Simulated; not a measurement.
# Optical response of BN

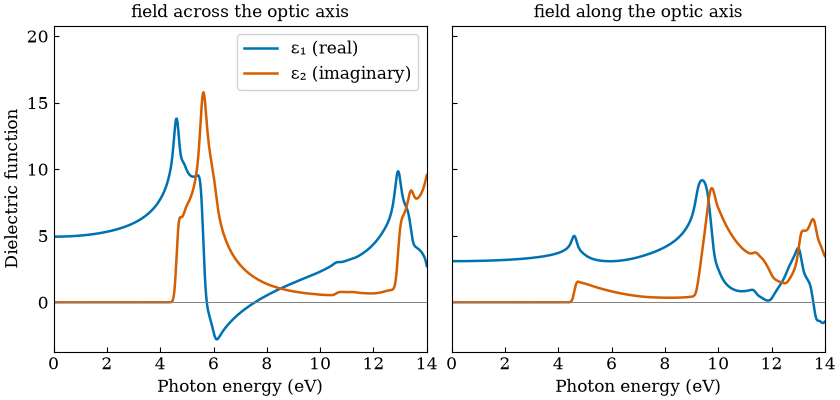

BN in the hexagonal space group P6₃/mmc, with a = 2.498 Å and c = 6.636 Å. The run used PBEsol, for independent particles, on a mesh of 15 × 15 × 5 k-points with the bands interpolated in between, with Gaussian lines of 0.17 eV full width.

With the ions held still, the dielectric constant at zero frequency is 4.93 with the field across the optic axis; its root, 2.22, is the refractive index between the lattice vibrations and the gap. ε₂ is largest at 5.6 eV, where it reaches 15.8. Between 5.7 and 7.6 eV ε₁ is negative; at normal incidence a surface reflects 19 to 47 % of that light. With the field along the optic axis, ε₁ starts from 3.09 (an index of 1.76). ε₂ is largest at 9.8 eV, where it reaches 8.57, with further clear peaks at 4.7 and 13.6 eV. ε₁ turns negative at 13.6 eV. The smallest vertical gap is 4.60 eV; what little ε₂ shows below it comes from the line width.

The attraction between electron and hole is left out; it would move strength to lower energies. Local fields are left out too. The smallest gap of all, 4.14 eV, is indirect; the weak absorption that sets in there needs phonons and is missing here. PBEsol as a rule gives too small gaps, so direct absorption probably starts at a higher energy in the real crystal.

Values given without a source come from calculations.

Run time: 17 s on 4 threads of Intel Xeon at 2.50GHz (Skylake/Cascade Lake), shared host (SCF, optical response and bands, PBEsol, BN, 4 atoms, k-mesh 10×10×4, cutoff 420 eV, dense mesh 15×15×5).
